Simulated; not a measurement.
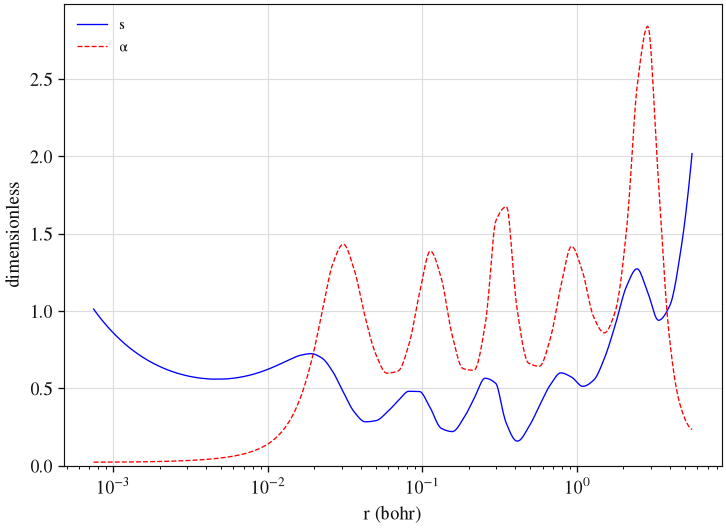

Atomic holmium (Ho) in the configuration [Xe] 4f11 6s2 (high spin). Theory: scalar-relativistic Kohn-Sham, PBE, spin-polarised, spherical densities, point nucleus (computed with the in-house radial solver).

```
Z 67
configuration [Xe] 4f11 6s2 5d0 6p0 7s0 5f0
relativity scalar-relativistic
functional pbe,pbe
spin polarised
nucleus point
c 137.035999084
```

Launched within a batch that task.json describes:
```bash
python run_ks.py task.json out
```

The plot shows the reduced density gradient s and the kinetic indicator α = (τ − τW)/τunif, the ingredients of GGAs and meta-GGAs.

> What does the plot show?

s starts near 1.01 at the inner end, has maxima between the shells at r = 0.019 bohr (0.72), 0.082 bohr (0.48), 0.26 bohr (0.57), 0.79 bohr (0.60) and 2.4 bohr (1.27), and grows in the tail, to 2.0 at 5.6 bohr. α peaks at r = 0.031 bohr (1.4), 0.11 bohr (1.4), 0.35 bohr (1.7), 0.92 bohr (1.4) and 2.9 bohr (2.8), where shells overlap, and is small where one s orbital dominates.

The run behind this took 0.5 s of wall time on one thread (processor not recorded).
